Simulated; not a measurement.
# The band structure of LaN

LaN in the hexagonal space group P6₃mc, with a = 4.101 Å and c = 5.720 Å. These bands were taken from an LDA calculation by the program (a plane-wave cutoff of 420 eV and 9 × 9 × 6 k-points). Dots are the computed points. Zero is the top of the valence band.

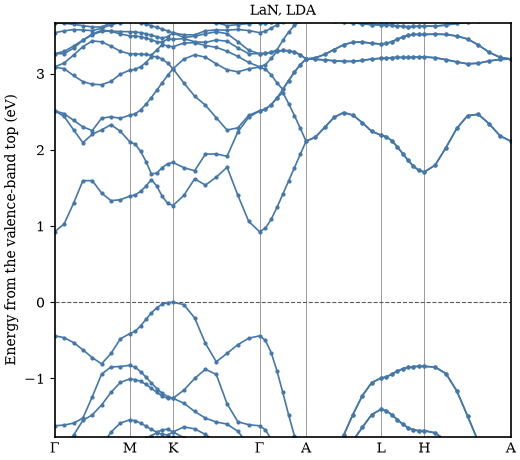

**Where on the path is the highest filled state?** At K.

**Where does the lowest empty state lie?** At Γ.

**Is the gap on this path direct, and how large is it?** Indirect, 0.93 eV; the smallest vertical gap is 1.27 eV.

Gaps from LDA tend to fall short of measured ones, often by a third or more. LaN normally takes another structure (Fm3̄m).

What the underlying runs cost (LDA, LaN, 4 atoms, k-mesh 9×9×6, cutoff 420 eV), all on 2 threads of Intel Xeon 6975P-C (Granite Rapids), shared host:

| run | dense mesh | wall time |
| --- | --- | --- |
| cell relaxation | – | 4.8 s |
| SCF, dense-mesh levels and bands, from a saved state | 18×18×10 | 10 s |
